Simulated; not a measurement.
# Ga₂HS (quartet): geometry optimisation

Where does this start of Ga₂HS (quartet) end when it is relaxed?

Computed with an electronic-structure code, Gaussian basis. Level: UKS PBE0/def2-TZVP.

**1. Starting geometry**

4 atoms, charge 0, spin multiplicity 4.

Atoms are counted from 1 here; the program's logs count them from 0.

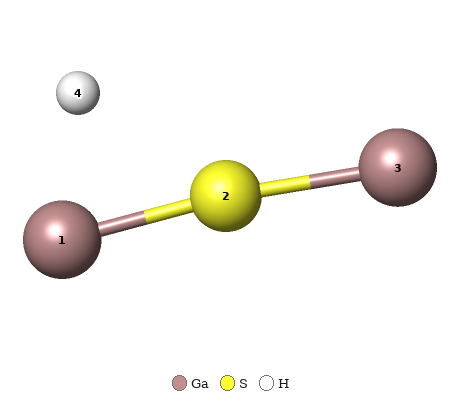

Start geometry, drawn with gallium pink, sulfur yellow, hydrogen white; atoms are numbered from 1 in the order of the file.

The start was built by rule and, where that kept it together, relaxed with GFN2-xTB. Sticks and bond lists go by distance. No spin-orbit coupling is included. 

**2. The run**

in.yaml

```yaml
crystal:
  periodic: [false, false, false]
  atoms:
    - {symbol: Ga, position_ang: [-1.789911, -0.848836, -0.005698]}
    - {symbol: S, position_ang: [0.467343, -0.315330, -0.001835]}
    - {symbol: Ga, position_ang: [2.832906, 0.005086, 0.000728]}
    - {symbol: H, position_ang: [-1.510339, 1.159080, 0.006805]}
basis:
  gaussian: {orbitals: def2-TZVP}
magnetization: {spin_polarized: true, initial_magnetization: 3}
hamiltonian: {xc: pbe0}
relax: {f_tol: 0.004, max_steps: 80}
```

Run with:

```
dft run in.yaml --threads 1 --pin off --events-out ev --progress --plain --max-ram 2176MiB
```

Output:

```text
Functional definition: PBE0
  name "PBE0"
  cite "Adamo & Barone, J. Chem. Phys. 110, 6158 (1999) doi:10.1063/1.478522"
  cite "Perdew, Burke & Ernzerhof, Phys. Rev. Lett. 77, 3865 (1996) doi:10.1103/PhysRevLett.77.3865"
  parent pbe
  parameter a = 0.25
  parameter kappa = 0.804
  parameter beta = 0.06672455060314922
  exchange = (1 - a)*pbe_x(kappa = kappa, mu = beta*pi^2/3) + a*exact_x
  correlation = pbe_c(beta = beta)
971 factors; integrals over basis functions are off by at most 3.5e-4 eV
mean field evaluation 1: about -115584.7248 eV, gradient 2.2e1 eV
mean field evaluation 2: about -115573.2443 eV, gradient 4.8e1 eV
mean field evaluation 4: about -115586.8998 eV, gradient 6.5e0 eV
mean field evaluation 8: about -115587.2937 eV, gradient 5.6e-1 eV
mean field evaluation 16: about -115587.2984 eV, gradient 9.6e-3 eV
mean field evaluation 32: about -115587.2984 eV, gradient 1.1e-4 eV
mean field evaluation 64: about -115587.0611 eV, gradient 3.1e-1 eV
mean field -115587.29842912 eV, -4247.7548693852 hartree, gradient 1.2e-5 eV, S^2 3.777826; 8 other end points of the search recorded, 0 dependent functions left out
the calculation of the forces begins
reference -115587.29845794 eV, -4247.7548704446 hartree; 41, 38 occupied and 98, 101 virtual orbitals, 971 factors
relax step   1: F+E_penalty+E_count = -115587.29842912 eV  Δ(F+E_penalty+E_count) = +0.000e0 eV  max|allowed force component| = 1.118e0 eV/Å  Δτ_max = 0.0000 Å  (196 SCF iters, accepted)
these checks for a lower state are left out or cut short: starts, cluster_reference, orbital_swaps, neighbouring_geometries, increment
971 factors; integrals over basis functions are off by at most 3.3e-4 eV
mean field -115587.68576998 eV, -4247.7691038995 hartree, gradient 8.8e-6 eV, S^2 3.771773; 0 other end points of the search recorded, 0 dependent functions left out
the calculation of the forces begins
reference -115587.68579861 eV, -4247.7691049516 hartree; 41, 38 occupied and 98, 101 virtual orbitals, 971 factors
relax step   2: F+E_penalty+E_count = -115587.68576998 eV  Δ(F+E_penalty+E_count) = -3.873e-1 eV  max|allowed force component| = 5.221e-1 eV/Å  Δτ_max = 0.1943 Å  (59 SCF iters, accepted)
these checks for a lower state are left out or cut short: starts, cluster_reference, orbital_swaps, neighbouring_geometries, increment
971 factors; integrals over basis functions are off by at most 4.7e-4 eV
mean field -115587.83045471 eV, -4247.7744209652 hartree, gradient 1.7e-5 eV, S^2 3.771408; 0 other end points of the search recorded, 0 dependent functions left out
the calculation of the forces begins
reference -115587.83048323 eV, -4247.7744220134 hartree; 41, 38 occupied and 98, 101 virtual orbitals, 971 factors
relax step   3: F+E_penalty+E_count = -115587.83045471 eV  Δ(F+E_penalty+E_count) = -1.447e-1 eV  max|allowed force component| = 4.732e-1 eV/Å  Δτ_max = 0.1950 Å  (56 SCF iters, accepted)
these checks for a lower state are left out or cut short: starts, cluster_reference, orbital_swaps, neighbouring_geometries, increment
971 factors; integrals over basis functions are off by at most 4.4e-4 eV
mean field evaluation 96: about -115587.9834 eV, gradient 5.4e-5 eV
mean field -115587.98343725 eV, -4247.7800429697 hartree, gradient 4.0e-6 eV, S^2 3.770433; 0 other end points of the search recorded, 0 dependent functions left out
the calculation of the forces begins
reference -115587.98346600 eV, -4247.7800440264 hartree; 41, 38 occupied and 98, 101 virtual orbitals, 971 factors
relax step   4: F+E_penalty+E_count = -115587.98343725 eV  Δ(F+E_penalty+E_count) = -1.530e-1 eV  max|allowed force component| = 5.399e-1 eV/Å  Δτ_max = 0.1978 Å  (54 SCF iters, accepted)
these checks for a lower state are left out or cut short: starts, cluster_reference, orbital_swaps, neighbouring_geometries, increment
971 factors; integrals over basis functions are off by at most 7.4e-4 eV
mean field -115588.13254405 eV, -4247.7855225434 hartree, gradient 4.6e-6 eV, S^2 3.766846; 0 other end points of the search recorded, 0 dependent functions left out
the calculation of the forces begins
reference -115588.13257306 eV, -4247.7855236097 hartree; 41, 38 occupied and 98, 101 virtual orbitals, 971 factors
relax step   5: F+E_penalty+E_count = -115588.13254405 eV  Δ(F+E_penalty+E_count) = -1.491e-1 eV  max|allowed force component| = 3.948e-1 eV/Å  Δτ_max = 0.1958 Å  (66 SCF iters, accepted)
these checks for a lower state are left out or cut short: starts, cluster_reference, orbital_swaps, neighbouring_geometries, increment
971 factors; integrals over basis functions are off by at most 7.1e-4 eV
mean field evaluation 128: about -115588.2315 eV, gradient 2.7e-6 eV
mean field -115588.23147910 eV, -4247.7891583397 hartree, gradient 2.7e-6 eV, S^2 3.764581; 0 other end points of the search recorded, 0 dependent functions left out
the calculation of the forces begins
reference -115588.23150783 eV, -4247.7891593956 hartree; 41, 38 occupied and 98, 101 virtual orbitals, 971 factors
relax step   6: F+E_penalty+E_count = -115588.23147910 eV  Δ(F+E_penalty+E_count) = -9.894e-2 eV  max|allowed force component| = 3.920e-1 eV/Å  Δτ_max = 0.1953 Å  (71 SCF iters, accepted)
these checks for a lower state are left out or cut short: starts, cluster_reference, orbital_swaps, neighbouring_geometries, increment
971 factors; integrals over basis functions are off by at most 7.9e-4 eV
mean field -115588.31503842 eV, -4247.7922290880 hartree, gradient 6.2e-8 eV, S^2 3.759843; 1 other end points of the search recorded, 0 dependent functions left out
the calculation of the forces begins
reference -115588.31506759 eV, -4247.7922301599 hartree; 41, 38 occupied and 98, 101 virtual orbitals, 971 factors
relax step   7: F+E_penalty+E_count = -115588.31503842 eV  Δ(F+E_penalty+E_count) = -8.356e-2 eV  max|allowed force component| = 8.148e-1 eV/Å  Δτ_max = 0.2000 Å  (201 SCF iters, accepted)
these checks for a lower state are left out or cut short: starts, cluster_reference, orbital_swaps, neighbouring_geometries, increment
971 factors; integrals over basis functions are off by at most 8.0e-4 eV
mean field evaluation 160: about -115588.3896 eV, gradient 1.0e-1 eV
mean field -115588.41656631 eV, -4247.7959601692 hartree, gradient 2.9e-6 eV, S^2 3.759782; 0 other end points of the search recorded, 0 dependent functions left out
the calculation of the forces begins
reference -115588.41659533 eV, -4247.7959612355 hartree; 41, 38 occupied and 98, 101 virtual orbitals, 971 factors
relax step   8: F+E_penalty+E_count = -115588.41656631 eV  Δ(F+E_penalty+E_count) = -1.015e-1 eV  max|allowed force component| = 3.452e-1 eV/Å  Δτ_max = 0.0974 Å  (55 SCF iters, accepted)
these checks for a lower state are left out or cut short: starts, cluster_reference, orbital_swaps, neighbouring_geometries, increment
972 factors; integrals over basis functions are off by at most 8.1e-4 eV
mean field -115588.50296404 eV, -4247.7991352270 hartree, gradient 2.3e-6 eV, S^2 3.759854; 0 other end points of the search recorded, 0 dependent functions left out
the calculation of the forces begins
reference -115588.50299285 eV, -4247.7991362860 hartree; 41, 38 occupied and 98, 101 virtual orbitals, 972 factors
relax step   9: F+E_penalty+E_count = -115588.50296404 eV  Δ(F+E_penalty+E_count) = -8.640e-2 eV  max|allowed force component| = 3.428e-1 eV/Å  Δτ_max = 0.1458 Å  (55 SCF iters, accepted)
these checks for a lower state are left out or cut short: starts, cluster_reference, orbital_swaps, neighbouring_geometries, increment
973 factors; integrals over basis functions are off by at most 8.3e-4 eV
mean field evaluation 192: about -115588.5426 eV, gradient 9.1e-6 eV
mean field -115588.54255718 eV, -4247.8005902481 hartree, gradient 3.1e-6 eV, S^2 3.760257; 0 other end points of the search recorded, 0 dependent functions left out
the calculation of the forces begins
reference -115588.54258581 eV, -4247.8005913003 hartree; 41, 38 occupied and 98, 101 virtual orbitals, 973 factors
relax step  10: F+E_penalty+E_count = -115588.54255718 eV  Δ(F+E_penalty+E_count) = -3.959e-2 eV  max|allowed force component| = 4.752e-1 eV/Å  Δτ_max = 0.1415 Å  (56 SCF iters, accepted)
these checks for a lower state are left out or cut short: starts, cluster_reference, orbital_swaps, neighbouring_geometries, increment
973 factors; integrals over basis functions are off by at most 8.4e-4 eV
mean field -115588.55923940 eV, -4247.8012033083 hartree, gradient 1.2e-5 eV, S^2 3.759113; 0 other end points of the search recorded, 0 dependent functions left out
the calculation of the forces begins
reference -115588.55926809 eV, -4247.8012043630 hartree; 41, 38 occupied and 98, 101 virtual orbitals, 973 factors
relax step  11: F+E_penalty+E_count = -115588.55923940 eV  Δ(F+E_penalty+E_count) = -1.668e-2 eV  max|allowed force component| = 1.523e-1 eV/Å  Δτ_max = 0.0522 Å  (54 SCF iters, accepted)
these checks for a lower state are left out or cut short: starts, cluster_reference, orbital_swaps, neighbouring_geometries, increment
973 factors; integrals over basis functions are off by at most 8.3e-4 eV
mean field -115588.56115912 eV, -4247.8012738571 hartree, gradient 7.1e-6 eV, S^2 3.759368; 0 other end points of the search recorded, 0 dependent functions left out
the calculation of the forces begins
reference -115588.56118775 eV, -4247.8012749089 hartree; 41, 38 occupied and 98, 101 virtual orbitals, 973 factors
relax step  12: F+E_penalty+E_count = -115588.56115912 eV  Δ(F+E_penalty+E_count) = -1.920e-3 eV  max|allowed force component| = 1.294e-2 eV/Å  Δτ_max = 0.0220 Å  (56 SCF iters, accepted)
these checks for a lower state are left out or cut short: starts, cluster_reference, orbital_swaps, neighbouring_geometries, increment
973 factors; integrals over basis functions are off by at most 8.3e-4 eV
mean field -115588.56120658 eV, -4247.8012756012 hartree, gradient 4.5e-6 eV, S^2 3.759357; 0 other end points of the search recorded, 0 dependent functions left out
the calculation of the forces begins
reference -115588.56123522 eV, -4247.8012766535 hartree; 41, 38 occupied and 98, 101 virtual orbitals, 973 factors
relax step  13: F+E_penalty+E_count = -115588.56120658 eV  Δ(F+E_penalty+E_count) = -4.746e-5 eV  max|allowed force component| = 5.049e-3 eV/Å  Δτ_max = 0.0053 Å  (51 SCF iters, accepted)
these checks for a lower state are left out or cut short: starts, cluster_reference, orbital_swaps, neighbouring_geometries, increment
973 factors; integrals over basis functions are off by at most 8.3e-4 eV
mean field evaluation 224: about -115588.5612 eV, gradient 2.9e-2 eV
mean field -115588.56120919 eV, -4247.8012756969 hartree, gradient 9.2e-6 eV, S^2 3.759361; 0 other end points of the search recorded, 0 dependent functions left out
the calculation of the forces begins
reference -115588.56123782 eV, -4247.8012767491 hartree; 41, 38 occupied and 98, 101 virtual orbitals, 973 factors
relax step  14: F+E_penalty+E_count = -115588.56120919 eV  Δ(F+E_penalty+E_count) = -2.605e-6 eV  max|allowed force component| = 6.488e-4 eV/Å  Δτ_max = 0.0008 Å  (47 SCF iters, accepted)
973 factors; integrals over basis functions are off by at most 8.3e-4 eV
mean field evaluation 256: about -115588.5612 eV, gradient 6.4e-6 eV
mean field -115588.56120919 eV, -4247.8012756969 hartree, gradient 9.2e-6 eV, S^2 3.759361; 6 other end points of the search recorded, 0 dependent functions left out
the calculation of the forces begins
reference -115588.56123782 eV, -4247.8012767491 hartree; 41, 38 occupied and 98, 101 virtual orbitals, 973 factors
Total energy: -115588.56123782 eV, -4247.8012767491 hartree
Atom 0 at    -0.993017    -0.406136    -0.002759 Å, force     0.000649     0.000299     0.000003 eV/Å
Atom 1 at     0.921923     0.790772     0.005127 Å, force    -0.000496    -0.000209    -0.000001 eV/Å
Atom 2 at     2.429348    -0.844257    -0.004632 Å, force     0.000122    -0.000127    -0.000002 eV/Å
Atom 3 at    -2.358255     0.459622     0.002264 Å, force    -0.000274     0.000037    -0.000001 eV/Å
Dipole moment:    -0.111885    -0.263711    -0.001661 e Å
```

Wall time 5 min (1 thread of Arm Neoverse V2, shared host); peak memory 0.49 GiB.

The steps of the relaxation:

```csv
step,energy from step 1 (eV),largest force component (eV/Å)
1,0.0000,1.1177
2,-0.3873,0.5221
3,-0.5320,0.4732
4,-0.6850,0.5399
5,-0.8341,0.3948
6,-0.9330,0.3920
7,-1.0166,0.8148
8,-1.1181,0.3452
9,-1.2045,0.3428
10,-1.2441,0.4752
11,-1.2608,0.1523
12,-1.2627,0.0129
13,-1.2628,0.0050
14,-1.2628,0.0006
```

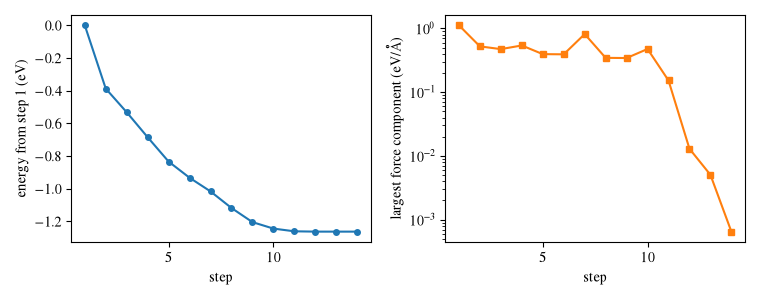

Energy and force, step by step.

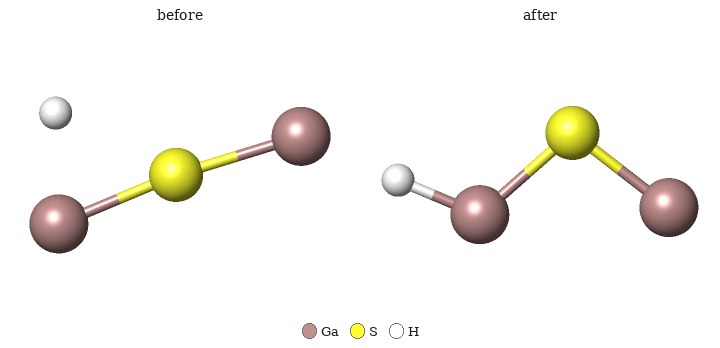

Before and after, at one scale.

Bonds that changed most:

```
  bond  before (Å)  after (Å)  change (Å)
Ga1–H4       2.027      1.617      -0.411
S2–Ga3       2.387      2.224      -0.163
Ga1–S2       2.319      2.258      -0.061
```

Mulliken charges at the end point, from the report:

```csv
atom,value (e)
Ga1,0.25
S2,-0.25
Ga3,0.06
H4,-0.05
```

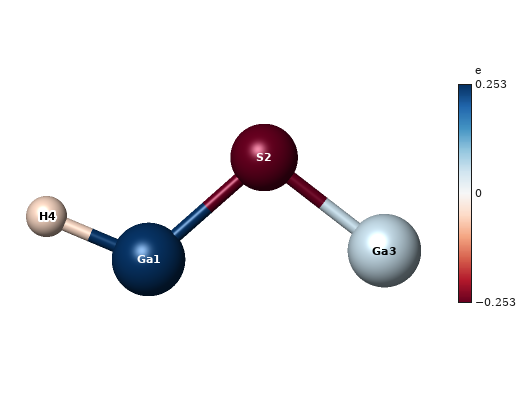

Mulliken charges at the end point, from the report, as colours on the atoms.

At the end: Bond lengths: Ga1–S2 2.258 Å, Ga1–H4 1.617 Å, S2–Ga3 2.224 Å. Angles: S2–Ga1–H4 115.6°, Ga1–S2–Ga3 100.7°.

**3. What came out**

```
                  quantity            value
                     steps               14
             energy gained         1.263 eV
shift from the start (rms)          1.043 Å
              total energy  -115588.5612 eV
             dipole moment           1.38 D
                      ⟨S²⟩            3.759
```

By distance, Ga1–H4 formed. Ga1–H4 went from 2.027 to 1.617 Å. No vibrations were run, so this is a stationary point, not a proven minimum, and this spin need not be the ground state's.
